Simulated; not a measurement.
# SnO: an energy map of one atom, part 2 of 2

This session takes SnO and sets out to map the energy of atom 3 (O) over a plane.

DFT LDA, scalar-relativistic, plane waves, PAW.

## 13. At p = 0.000, q = -0.300

input.yaml

```yaml
crystal:
  lattice:
    - [3.802, 0.0, 0.0]
    - [0.0, 3.802, 0.0]
    - [0.0, 0.0, 4.836]
  atoms:
    - { symbol: Sn, position: [0.0, 0.5, 0.2385] }
    - { symbol: Sn, position: [0.5, 0.0, 0.7615] }
    - { symbol: O, position: [0.0, 0.0, -0.0620347395] }
    - { symbol: O, position: [0.5, 0.5, 0.0] }
basis:
  ecutwfc: 350.0
kpoints:
  mp_grid: { grid: [6, 6, 4] }
hamiltonian:
  xc: lda
scf:
  occupations: { method: gaussian, width: 0.03 }
output:
  forces: true
  stress: true
  eigenvalues: true
```

Run with:

```bash
$ dft run input.yaml --threads 1 --pin off --max-ram 2560MiB --backend cpu --events-out ev --progress --plain --runs-dir out
```

Log, shortened:

```text
Warning: basis.ecutwfc = 350 eV is below the records' recommended 420 eV, and the density's cutoff is lower with it unless basis.ecutrho_ratio is high enough to keep the records' density cutoff: compare with a run at a higher cutoff
Warning: RAYON_NUM_THREADS=1 ignored (pool sized by the plan → 1); use --threads N
[...]
Pseudopotentials: kind: paw
Pseudopotential: Sn, paw, valence charge 14, recommended cutoff 420 eV (normal), Sn.paw
Pseudopotential: O, paw, valence charge 6, recommended cutoff 420 eV (normal), O.paw
Functional definition: SPW92
[...]
Crystal: 4 atoms, lattice volume = 69.905 Å³
Basis set: ecut = 350 eV, 1027 PW (Γ)
Bands: 24, of which v1, the nominal top of the filled ones, is band 20 counted from 1 (19 counted from 0)
Symmetry: 4 space group operations
Space group: Pmm2 (ITA 25), of the structure as read, at distance tolerance 4.1e-5 Å
k-points: 48 of 144 (time reversal used)
[...]
SCF iter   1: F=—  HF=-12869.303369 eV  |F-HF|=—  |Δ(HF+E_count)|=         —  Δρ=1.70e-2  dr2=1.54e-1  ethr=1.77e-3  ⟨swp⟩=6.1  Hψ=5190  notcnv=0
[...]
SCF iter   8: F=-12869.263608 eV  HF=-12869.263608 eV  |F-HF|=8.00e-10  |Δ(HF+E_count)|=   2.13e-8  Δρ=4.32e-6  dr2=1.75e-8  ethr=2.50e-10  ⟨swp⟩=5.9  Hψ=5015  notcnv=0
[...]
SCF converged after 8 iterations
Free energy (F): -12869.263608 eV
[...]
E sigma→0 (E₀):  -12869.263476 eV
Entropy (-TS):   -0.000264 eV (-0.066 meV/atom)
Fermi energy:    9.550359 eV
[...]
--- Forces (eV/Å), atoms counted from 1 ---
  atom   1  Sn     0.00000000     0.00000000    -0.78339401
  atom   2  Sn     0.00000000     0.00000000    -1.11672275
  atom   3  O      0.00000000     0.00000000     1.91849408
  atom   4  O      0.00000000     0.00000000    -0.01836230
[...]
--- Stress (GPa, compression-positive) ---
        2.981406       0.000000       0.000000
        0.000000      -5.760893       0.000000
        0.000000       0.000000      -2.275658
  P = ⅓ Tr σ = -1.6850 GPa (-16.850 kbar)
--- Band table (eV; the first three rows and the last of 48) ---
[... band rows left out ...]
[...]
```

It took 2.6 s on 1 thread of Intel Xeon 6975P-C (Granite Rapids), shared host; peak memory 0.38 GiB.

## 14. Point p = -0.300, q = -0.300

Changes to input.yaml since step 13:

```diff
@@ -8,3 +8,3 @@
     - { symbol: Sn, position: [0.5, 0.0, 0.7615] }
-    - { symbol: O, position: [0.0, 0.0, -0.0620347395] }
+    - { symbol: O, position: [-0.078905839, 0.0, -0.0620347395] }
     - { symbol: O, position: [0.5, 0.5, 0.0] }
```

Run with:

```bash
$ dft run input.yaml --threads 1 --pin off --max-ram 2560MiB --backend cpu --events-out ev --progress --plain --runs-dir out
```

Log, shortened:

```text
[...]
SCF converged after 8 iterations
Free energy (F): -12868.445853 eV
[...]
E sigma→0 (E₀):  -12868.445699 eV
Entropy (-TS):   -0.000307 eV (-0.077 meV/atom)
Fermi energy:    9.481777 eV
[...]
--- Forces (eV/Å), atoms counted from 1 ---
  atom   1  Sn    -0.22612255     0.00000000    -0.78922296
  atom   2  Sn    -4.61188273     0.00000000    -3.01311081
  atom   3  O      6.20836796     0.00000000     3.80750994
  atom   4  O     -1.37032095     0.00000000    -0.00517969
[...]
--- Stress (GPa, compression-positive) ---
       15.737392       0.000000       7.945572
        0.000000      -3.379509       0.000000
        7.945573       0.000000       1.450430
  P = ⅓ Tr σ = 4.6028 GPa (46.028 kbar)
--- Band table (eV; the first three rows and the last of 56) ---
  k-point 0: bands = ["-12.7093", "-12.1616", "-11.9710", "-11.9622", "-11.9532", "-11.9354", "-11.7231", "-11.6335", "-11.5692", "-11.5553", "-10.1900", "-7.3896", "1.7007", "2.8932", "3.3783", "3.4761", "5.7924", "6.1976", "6.8540", "9.4863", "11.5763", "13.6839", "13.8080", "14.6082"]
[...]
```

It took 3 s on 1 thread of Intel Xeon 6975P-C (Granite Rapids), shared host; peak memory 0.39 GiB.

## 15. Point p = -0.300, q = 0.300

Changes to input.yaml since step 14:

```diff
@@ -8,3 +8,3 @@
     - { symbol: Sn, position: [0.5, 0.0, 0.7615] }
-    - { symbol: O, position: [-0.078905839, 0.0, -0.0620347395] }
+    - { symbol: O, position: [-0.078905839, 0.0, 0.0620347395] }
     - { symbol: O, position: [0.5, 0.5, 0.0] }
```

Run with:

```bash
$ dft run input.yaml --threads 1 --pin off --max-ram 2560MiB --backend cpu --events-out ev --progress --plain --runs-dir out
```

Log, shortened:

```text
Warning: basis.ecutwfc = 350 eV is below the records' recommended 420 eV, and the density's cutoff is lower with it unless basis.ecutrho_ratio is high enough to keep the records' density cutoff: compare with a run at a higher cutoff
Warning: RAYON_NUM_THREADS=1 ignored (pool sized by the plan → 1); use --threads N
[...]
[... 4 set-up lines as earlier in the session ...]
[...]
Crystal: 4 atoms, lattice volume = 69.905 Å³
Basis set: ecut = 350 eV, 1027 PW (Γ)
Bands: 24, of which v1, the nominal top of the filled ones, is band 20 counted from 1 (19 counted from 0)
[... 2 set-up lines as earlier in the session ...]
k-points: 56 of 144 (time reversal used)
[...]
SCF iter   1: F=—  HF=-12869.168707 eV  |F-HF|=—  |Δ(HF+E_count)|=         —  Δρ=1.72e-2  dr2=1.58e-1  ethr=1.77e-3  ⟨swp⟩=6.1  Hψ=6083  notcnv=0
[...]
SCF iter   8: F=-12869.128087 eV  HF=-12869.128087 eV  |F-HF|=2.34e-9  |Δ(HF+E_count)|=   1.96e-8  Δρ=3.53e-6  dr2=9.29e-9  ethr=2.50e-10  ⟨swp⟩=5.1  Hψ=4788  notcnv=0
[...]
SCF converged after 8 iterations
Free energy (F): -12869.128087 eV
[...]
E sigma→0 (E₀):  -12869.128004 eV
Entropy (-TS):   -0.000168 eV (-0.042 meV/atom)
Fermi energy:    9.589944 eV
[...]
--- Forces (eV/Å), atoms counted from 1 ---
  atom   1  Sn    -0.11639641     0.00000000     0.89482513
  atom   2  Sn     0.13523582     0.00000000     0.58351351
  atom   3  O      1.05671253     0.00000000    -1.34907825
  atom   4  O     -1.07554198     0.00000000    -0.12925748
[...]
--- Stress (GPa, compression-positive) ---
       -3.679723       0.000000       0.944650
        0.000000       3.106887       0.000000
        0.944649       0.000000      -1.722412
  P = ⅓ Tr σ = -0.7651 GPa (-7.651 kbar)
--- Band table (eV; the first three rows and the last of 56) ---
  k-point 0: bands = ["-12.3058", "-12.0137", "-11.9110", "-11.8729", "-11.8484", "-11.8244", "-11.6775", "-11.6559", "-11.6522", "-11.6228", "-10.3227", "-7.5161", "1.8295", "2.7896", "3.0669", "3.7708", "6.0290", "6.2220", "6.5429", "9.6100", "11.5434", "13.5409", "14.2108", "14.4821"]
[...]
```

Run time: 2.8 s. Hardware: 1 thread of Intel Xeon 6975P-C (Granite Rapids), shared host; peak memory 0.39 GiB.

## 16. The scan collected

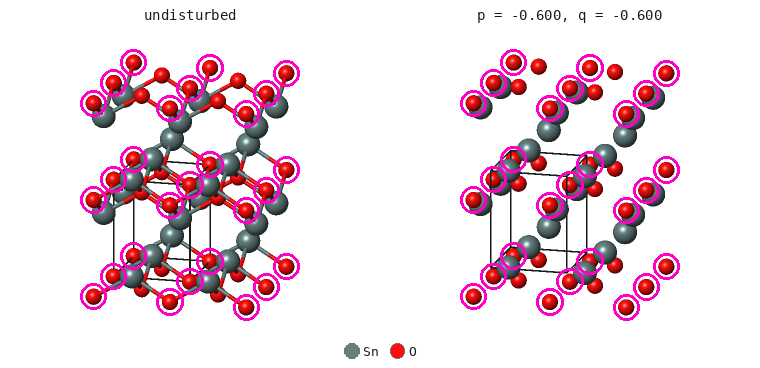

The undisturbed cell and the costliest point of the scan, at one scale, with neighbouring cells. Atom 3 and its images are ringed.

Energy above the undisturbed cell in eV/cell; points alike by symmetry are filled in, and a dash was not computed:

```
 p \ q  -0.600  -0.300  0.000  0.300  0.600
-0.600  10.241   5.002  2.069  1.091  1.247
-0.300   2.561   1.114  0.374  0.432  1.082
 0.000   1.082   0.297  0.000  0.297  1.082
 0.300   2.561   1.114  0.374  0.432  1.082
 0.600  10.241   5.002  2.069  1.091  1.247
```

Pressure in GPa:

```csv
p \ q,-0.600,-0.300,0.000,0.300,0.600
-0.600,53.3,28.1,11.3,3.5,1.7
-0.300,12.0,4.6,0.1,-0.8,1.4
0.000,1.6,-1.7,-2.9,-1.7,1.6
0.300,12.0,4.6,0.1,-0.8,1.4
0.600,53.3,28.1,11.3,3.5,1.7
```

Gap on the mesh in eV:

```csv
p \ q,-0.600,-0.300,0.000,0.300,0.600
-0.600,0.00,0.00,0.00,0.00,0.00
-0.300,0.00,0.00,0.05,0.00,0.00
0.000,0.00,0.00,0.10,0.00,0.00
0.300,0.00,0.00,0.05,0.00,0.00
0.600,0.00,0.00,0.00,0.00,0.00
```

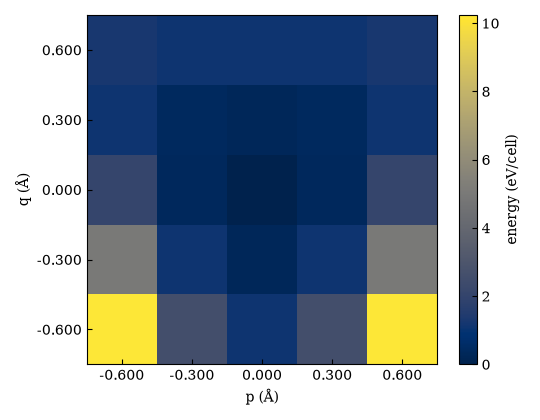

The energy map; blank cells were not computed.

## 17. What came out

What follows sums up all 2 parts.

| quantity | value |
| --- | --- |
| highest point | 10.241 eV/cell at (p, q) = (-0.600, -0.600) |
| lowest point away from the origin | 0.297 eV/cell at (0.000, -0.300) |

**Reading.** Cutoff, mesh or smearing here differ from converged choices, so read the numbers with care. The undisturbed cell is the lowest computed point. Read as harmonic, the points at ±0.300 Å give force constants of 8.32 eV/Å² along p and 6.59 eV/Å² along q: the atom moves more easily along q. In some runs cutoff or mesh lie under the advised values, so their numbers carry a basis error. Where forces pass 15 eV/Å atoms stand far too close, the PAW spheres overlap strongly and those numbers are rough.
